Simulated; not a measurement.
## Single-point calculation, with input and output: BaRh$_{2}$

- system: BaRh$_{2}$ (Fd-3m, 6 atoms in the cell)
- method: DFT PBEsol, scalar-relativistic, plane waves, PAW, spin-polarised

The structure derives from a Materials Project entry. Figures and captions count atoms from 1; the log counts them from 0 in places.

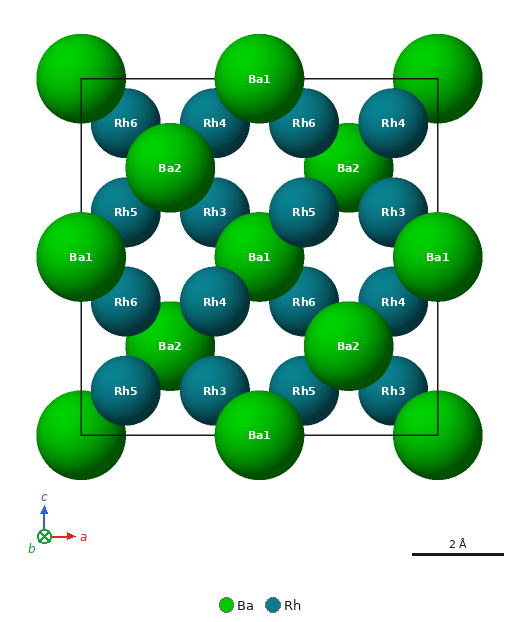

Figure 1. The input geometry (spheres-only view of the cell 4 times as large as that of the calculation, set on its symmetry axes, along the b axis; atoms are numbered from 1 in the order of the input).

Input file:
```yaml
crystal:
  lattice:
    - [0.0, 3.957405275, 3.957405275]
    - [3.957405275, 0.0, 3.957405275]
    - [3.957405275, 3.957405275, 0.0]
  atoms:
    - { symbol: Ba, position: [0.5, 0.5, 0.5], spin: -0.01 }
    - { symbol: Ba, position: [0.75, 0.75, 0.75], spin: -0.01 }
    - { symbol: Rh, position: [0.125, 0.125, 0.625], spin: 0.16 }
    - { symbol: Rh, position: [0.125, 0.625, 0.125], spin: 0.16 }
    - { symbol: Rh, position: [0.125, 0.125, 0.125], spin: 0.16 }
    - { symbol: Rh, position: [0.625, 0.125, 0.125], spin: 0.16 }
magnetization:
  spin_polarized: true
basis:
  ecutwfc: 420
  fft_grid_basis: typed
kpoints:
  mp_grid: { grid: [8, 8, 8] }
hamiltonian:
  xc: pbesol
  pseudopotentials: { kind: paw }
scf:
  occupations: { method: gaussian, width: 0.05 }
output:
  forces: true
  stress: true
  eigenvalues: true
  bader: true
  write_density: true
  volumetric_format: npy
  populations: true
```

Command:
```bash
dft run input.yaml --threads 2 --pin off --max-ram 4096MiB --backend cpu --events-out ev --progress --plain --runs-dir out
```

What the program printed:
```
Engine: dft, aarch64-unknown-linux-gnu
Pseudopotentials: kind: paw
Pseudopotential: Ba, paw, valence charge 10, recommended cutoff 420 eV (normal), Ba.paw
Pseudopotential: Rh, paw, valence charge 17, recommended cutoff 420 eV (normal), Rh.paw
Functional definition: PBEsol
  exchange = pbesol_x
  correlation = pbesol_c
Crystal: 6 atoms, lattice volume = 123.954 Å³
Basis set: ecut = 420 eV, 2421 PW (Γ), exchange–correlation on 80×80×80 points (8 copies of the dense FFT grid, shifted against one another)
Bands: 54, of which v1, the nominal top of the filled ones, is band 44 counted from 1 (43 counted from 0)
Symmetry: 48 space group operations
Space group: Fd-3m (ITA 227), of the structure as read, at distance tolerance 5.0e-5 Å
Magnetic group: BNS 227.128 (UNI 1630), of the structure as read, at distance tolerance 5.0e-5 Å
k-points: 29 of 512
Non-local potential: Ba, projectors of the file, l = 0: 3, l = 1: 2, l = 2: 2, l = 3: 2
Non-local potential: Rh, projectors of the file, l = 0: 3, l = 1: 2, l = 2: 2, l = 3: 1
PAW form: soft (Blöchl's): semilocal exchange-correlation on the pseudo side does not see the compensation charge
PAW frozen core: Ba, regenerated for the run's functional, and the local potential with it (the file was generated under x = pbe(κ = 0.804, μ = 0.2195149727645171), c = pbe(β = 0.06672455060314922))
PAW frozen core: Rh, regenerated for the run's functional, and the local potential with it (the file was generated under x = pbe(κ = 0.804, μ = 0.2195149727645171), c = pbe(β = 0.06672455060314922))
PAW one-centre angular grid: Ba, 194 points (default); XC on 64 Gauss nodes
PAW one-centre angular grid: Rh, 590 points (default); XC on 64 Gauss nodes
Initial density: superposition of atomic densities (chi_scale 0.1, normalization cell, long waves kept (reshape's long-wave potential 0.00 eV rms))
Starting moments: Σ|m| = 0.66 μB on 6 of 6 sites
Initial wavefunctions: pseudopotential atomic-orbital guess
Functional: x = pbesol(κ = 0.804, μ = 0.12345679012345678), c = pbesol(β = 0.046)
SCF iter   1: F=—  HF=-37091.175670 eV  |F-HF|=—  |Δ(HF+E_count)|=         —  Δρ=9.88e-2 (↑9.46e-2 ↓9.88e-2)  dr2=8.89e1  dr2_m=1.41e-2  M=0.832 μB ∫|m|=0.869 μB  β_m=0.30  ethr=3.10e-3  ⟨swp⟩=9.9  Hψ=14782  notcnv=0
Mixer restart at iter 1: flushing history
preconditioner: auto → Kerker (q_TF=auto, 2.577 Å⁻¹)  [metal: Δε(μ)=0.016 eV  Ē_g=6.895 eV  σ=0.050 eV  W_gap=0.18  n_scr=26 (ndim 8)  ℏωp=24.1 eV  f_vac=0.000  D(μ)=10.16/eV (n_scr^D=112)]
spin=Collinear: Kerker preconditioning applied to the charge; magnetization (m = ρ↑ − ρ↓) channel mixes plain (no charge-response kernel on spin).
SCF iter   2: F=—  HF=-37084.606862 eV  |F-HF|=—  |Δ(HF+E_count)|=    6.57e0  Δρ=4.98e-2 (↑4.41e-2 ↓4.98e-2)  dr2=2.50e1  dr2_m=1.88e-2  M=0.894 μB ∫|m|=0.970 μB  β_m=0.43  ethr=3.10e-3  ⟨swp⟩=3.8  Hψ=7252  notcnv=0  defer=136
SCF iter   3: F=—  HF=-37080.303875 eV  |F-HF|=—  |Δ(HF+E_count)|=    4.30e0  Δρ=1.64e-2 (↑1.64e-2 ↓1.59e-2)  dr2=1.79e0  dr2_m=3.05e-3  M=0.835 μB ∫|m|=0.938 μB  β_m=0.72  ethr=3.10e-3  ⟨swp⟩=4.3  Hψ=7221  notcnv=0  defer=144
SCF iter   4: F=—  HF=-37080.628727 eV  |F-HF|=—  |Δ(HF+E_count)|=   3.25e-1  Δρ=4.74e-3 (↑4.74e-3 ↓4.53e-3)  dr2=7.76e-2  dr2_m=1.39e-4  M=0.743 μB ∫|m|=0.828 μB  β_m=0.71  ethr=2.03e-3  ⟨swp⟩=3.6  Hψ=6591  notcnv=0  defer=140
SCF iter   5: F=—  HF=-37080.638983 eV  |F-HF|=—  |Δ(HF+E_count)|=   1.03e-2  Δρ=2.61e-3 (↑2.22e-3 ↓2.61e-3)  dr2=2.87e-2  dr2_m=1.38e-4  M=0.713 μB ∫|m|=0.800 μB  β_m=0.85  ethr=8.81e-5  ⟨swp⟩=2.8  Hψ=6548  notcnv=0  defer=140
SCF iter   6: F=—  HF=-37080.669838 eV  |F-HF|=—  |Δ(HF+E_count)|=   3.09e-2  Δρ=7.97e-4 (↑3.81e-4 ↓7.97e-4)  dr2=1.12e-3  dr2_m=1.51e-4  M=0.674 μB ∫|m|=0.760 μB  β_m=0.93  ethr=3.27e-5  ⟨swp⟩=2.4  Hψ=4758  notcnv=0  defer=140
SCF iter   7: F=—  HF=-37080.670124 eV  |F-HF|=—  |Δ(HF+E_count)|=   2.85e-4  Δρ=1.25e-4 (↑8.19e-5 ↓1.25e-4)  dr2=2.05e-5  dr2_m=6.20e-6  M=0.661 μB ∫|m|=0.744 μB  β_m=0.96  ethr=1.27e-6  ⟨swp⟩=2.0  Hψ=5660  notcnv=0  defer=140
SCF iter   8: F=—  HF=-37080.670127 eV  |F-HF|=—  |Δ(HF+E_count)|=   3.06e-6  Δρ=6.41e-5 (↑6.41e-5 ↓5.81e-5)  dr2=3.10e-5  dr2_m=3.14e-8  M=0.661 μB ∫|m|=0.743 μB  β_m=0.96  ethr=2.33e-8  ⟨swp⟩=2.0  Hψ=5687  notcnv=0  defer=140
SCF iter   9: F=—  HF=-37080.670127 eV  |F-HF|=—  |Δ(HF+E_count)|=   7.17e-8  Δρ=8.08e-6 (↑8.08e-6 ↓7.92e-6)  dr2=7.31e-7  dr2_m=1.22e-8  M=0.661 μB ∫|m|=0.742 μB  β_m=0.98  ethr=2.33e-8  ⟨swp⟩=2.0  Hψ=4233  notcnv=0  defer=140
SCF iter  10: F=—  HF=-37080.670127 eV  |F-HF|=—  |Δ(HF+E_count)|=   1.78e-7  Δρ=4.95e-6 (↑3.04e-6 ↓4.95e-6)  dr2=7.22e-8  dr2_m=1.74e-9  M=0.661 μB ∫|m|=0.742 μB  β_m=0.99  ethr=8.30e-10  ⟨swp⟩=2.0  Hψ=5647  notcnv=0  defer=140
SCF iter  11: F=-37080.670127 eV  HF=-37080.670127 eV  |F-HF|=5.24e-10  |Δ(HF+E_count)|=   1.48e-8  Δρ=4.76e-7 (↑3.52e-7 ↓4.76e-7)  dr2=8.54e-10  dr2_m=1.16e-11  M=0.661 μB ∫|m|=0.742 μB  ethr=8.20e-11  ⟨swp⟩=11.9  Hψ=15016  notcnv=0
SCF 1 converged in 11 iterations: F = -37080.670127 eV  dr2 = 8.54e-10
  greatest PAW one-centre occupation: 1.000 electrons in one spin orbital (limit 2), on the Rh atom at site 5 (counted from 0), in its partial waves of l = 0
```

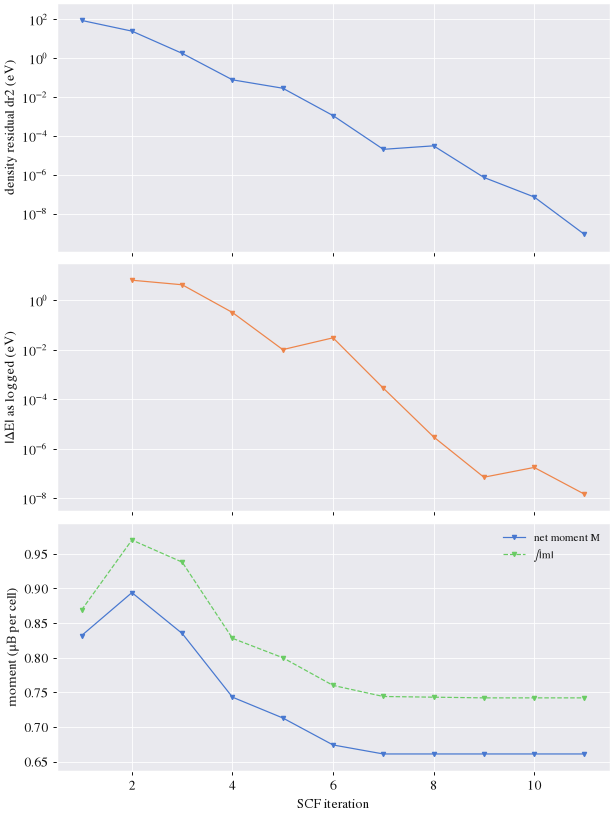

Figure 2. Convergence of the self-consistent field: density residual dr2, size of the energy change and magnetic moment against the SCF iteration. The residual falls almost steadily, with no more than small rises. The net moment goes from 0.8 to 0.7 μB per cell.

```
SCF converged after 11 iterations
Magnetization: 0.6609 μB (44.3305 up, 43.6695 down)
Absolute magnetization: 0.7424 μB (∫|ρ↑−ρ↓|, with the PAW one-centre terms)
Spin contamination: 0.0069 ħ² per cell (⟨S²⟩ above its minimum at these occupations)
Per-site moments (μB) at R_I (Å): [(-0.008481432407872724, 1.3535391829315362), (-0.008481432407872788, 1.3535391829315355), (0.17001930273753652, 1.1543020936655644), (0.17001930273753652, 1.1543020936655644), (0.17001930273753624, 1.1543020936655644), (0.17001930273753635, 1.1543020936655644)]
Free energy (F): -37080.670127 eV
Harris-Foulkes:  -37080.670127 eV  (|F-HF|=5.24e-10)
Internal energy: -37080.661081 eV  (E = F + TS)
E sigma→0 (E₀):  -37080.665604 eV
Entropy (-TS):   -0.009046 eV (-1.508 meV/atom)
Fermi energy:    15.214608 eV
--- Per-component energies (eV) ---
  E_band       = -687.684583
  E_kinetic    = 2634.787598
  E_local      = -9619.415304  (includes V_loc(G=0)·N_el)
  E_nonlocal   = 1555.567151
  E_hartree    = 3646.106280
  E_xc         = -1214.859839
  E_vxc        = -1381.479170  (∫ρ·V_xc dr)
  E_paw        = -24381.975545  (= ΣΔE_a)
  E_vpaw       = -1169.363702  (= ΣTr[D̂ρ^β])
  E_aug_tail   = 0.003398  (compensation charges beyond the density's cutoff)
  E_ewald      = -9702.282485
  E_core_change = 1.407665  (= ΣΔE_core)
  E_smearing   = -0.009046  (= −TS)
  E_closure    = 0.000000  (closes the sum)
  Σ components = -37080.670127   (vs F -37080.670127, Δ=0.00e0)
--- Forces (eV/Å), atoms counted from 1 ---
  atom   1  Ba     0.00000000    -0.00000000     0.00000000
  atom   2  Ba     0.00000000    -0.00000000     0.00000000
  atom   3  Rh     0.00000000    -0.00000000     0.00000000
  atom   4  Rh     0.00000000    -0.00000000    -0.00000000
  atom   5  Rh     0.00000000    -0.00000000    -0.00000000
  atom   6  Rh     0.00000000    -0.00000000    -0.00000000
  max |Σ_I F_I| component: 1.45e-18 eV/Å
--- Stress (GPa, compression-positive) ---
       -5.808751      -0.000000      -0.000000
        0.000000      -5.808751       0.000000
        0.000000      -0.000000      -5.808751
  P = ⅓ Tr σ = -5.8088 GPa (-58.088 kbar)
--- Band table (eV; the first three rows and the last of 58) ---
  k-point 0 ↑: bands = ["-62.3109", "-62.2653", "-62.2653", "-62.2653", "-30.6438", "-30.3490", "-30.3490", "-30.3490", "-30.1790", "-30.1790", "-30.0986", "-30.0986", "-30.0986", "-30.0353", "-30.0353", "-30.0353", "-11.6106", "-11.0413", "2.6099", "2.6099", "2.6099", "3.6848", "3.6848", "3.6848", "9.9723", "11.5922", "11.5922", "11.5922", "11.8396", "12.4831", "12.4831", "13.4611", "13.4611", "13.4611", "14.7652", "14.7652", "14.7652", "14.8400", "14.8400", "14.8400", "14.8960", "14.8960", "15.8154", "15.8154", "16.4996", "16.4996", "16.4996", "17.2853", "17.5382", "17.5382", "17.5382", "19.3024", "19.3024", "19.3024"]
  k-point 1 ↑: bands = ["-62.3096", "-62.2666", "-62.2653", "-62.2653", "-30.6339", "-30.3513", "-30.3457", "-30.3457", "-30.1767", "-30.1767", "-30.1070", "-30.0996", "-30.0996", "-30.0401", "-30.0401", "-30.0353", "-11.5943", "-11.0585", "2.5958", "2.5958", "2.6178", "3.6592", "3.7062", "3.7062", "10.1122", "11.6601", "11.6620", "11.6620", "11.9999", "12.5245", "12.5245", "13.3569", "13.3915", "13.3915", "14.6404", "14.6404", "14.6546", "14.7652", "14.7652", "14.8261", "14.8873", "14.8873", "15.8024", "15.8024", "16.4995", "16.5544", "16.5544", "16.7296", "17.2257", "17.7376", "17.7376", "19.2376", "19.2376", "19.8342"]
  k-point 2 ↑: bands = ["-62.3061", "-62.2701", "-62.2653", "-62.2653", "-30.6076", "-30.3581", "-30.3375", "-30.3375", "-30.1696", "-30.1696", "-30.1278", "-30.1035", "-30.1035", "-30.0519", "-30.0519", "-30.0353", "-11.5504", "-11.1047", "2.5644", "2.5644", "2.5964", "3.6579", "3.7548", "3.7548", "10.4589", "11.8158", "11.8393", "11.8393", "12.4404", "12.6610", "12.6610", "13.0947", "13.2596", "13.2596", "14.3168", "14.4098", "14.4098", "14.6142", "14.6142", "14.7930", "14.8782", "14.8782", "15.3196", "15.3196", "15.6310", "16.4993", "17.0021", "17.1817", "17.1817", "17.8968", "17.8968", "19.1993", "19.1993", "20.4847"]
  k-point 28 ↓: bands = ["-62.1616", "-62.1616", "-62.1387", "-62.1387", "-30.3291", "-30.3291", "-30.1576", "-30.1576", "-30.0414", "-30.0414", "-30.0084", "-30.0084", "-29.9649", "-29.9649", "-29.9433", "-29.9433", "-11.3345", "-11.3345", "2.3168", "2.3168", "3.1507", "3.1507", "4.0119", "4.0119", "11.9303", "11.9303", "12.5489", "12.5489", "12.8531", "12.8531", "12.9249", "12.9249", "13.6011", "13.6011", "13.6548", "13.6548", "13.9986", "13.9986", "14.1014", "14.1014", "14.7677", "14.7677", "14.9001", "14.9001", "15.4342", "15.4342", "17.3813", "17.3813", "18.5212", "18.5212", "19.3917", "19.3917", "20.3079", "20.3079"]
--- Löwdin populations: 6 sites ---
  site symbol       q [e]    m [muB]
     0     Ba      8.3684    -0.0061
     1     Ba      8.3684    -0.0061
     2     Rh     17.4890     0.1745
     3     Rh     17.4890     0.1745
     4     Rh     17.4890     0.1745
     5     Rh     17.4890     0.1745
  spilling = 0.014856 (of n_electrons = 88.000000)
--- Bader charges: 6 sites ---
  site symbol  charge [e]  shift [e]    m [muB]
     0     Ba      1.0525     0.0000    -0.0138
     1     Ba      1.0525     0.0000    -0.0138
     2     Rh     -0.5263     0.0000     0.1721
     3     Rh     -0.5263     0.0000     0.1721
     4     Rh     -0.5263     0.0000     0.1721
     5     Rh     -0.5263     0.0000     0.1721
  estimated error of the sums over rays = 3.9e-4 e
```

Summary:

- outcome: converged
- space group (tolerance 0.01 Å): Fd-3m (227)
- electrons treated: 88
- free energy: −37080.6701 eV
- Fermi energy: 15.215 eV
- gap on the k-point mesh: none (metallic)
- net moment of the cell: 0.66 μB
- integrated absolute moment: 0.74 μB
- pressure: −5.81 GPa
- largest force (length of the vector): under 0.001 eV/Å
- hardware: 2 threads of Arm Neoverse N1, 98 GiB of memory available, shared host
- wall time: 53 s (CPU time 1.7 min)
- peak memory: 0.6 GiB

The cell is under a tension of 5.8 GPa at this level, so it is not at its equilibrium volume.
